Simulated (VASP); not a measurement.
# The band structure of Al₂Pt, by element

Al₂Pt, cubic, space group Fm3̄m (No. 225), a = 5.969 Å. Computed with revPBE in VASP (7 × 7 × 7 k-points). The size of the dots shows how much of each state lies on each element, as shares of the weight projected on atoms.

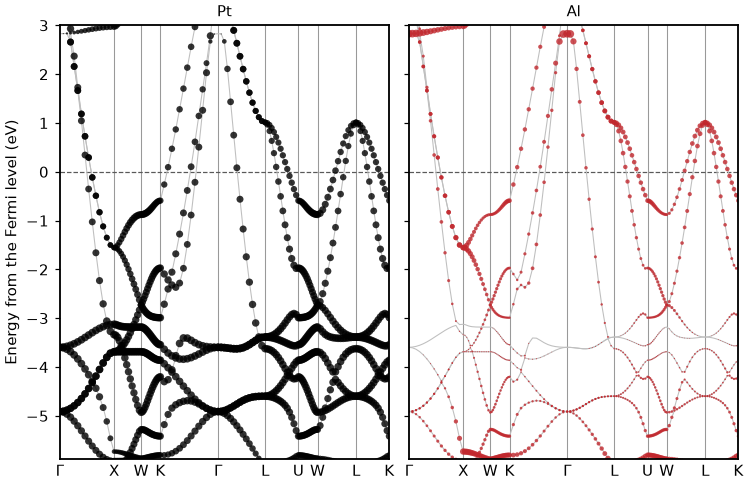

Within 0.3 eV of the Fermi level the states on these lines have 70 % of their weight on Pt and 30 % on Al. No spin–orbit coupling is included, which for Pt changes the bands noticeably.

Run time: 72 s on 1 MPI rank of Intel Xeon Platinum 8488C (Sapphire Rapids), shared host (VASP, SCF and bands, revPBE, Al2Pt, 3 atoms, k-mesh 7×7×7, cutoff 400 eV).
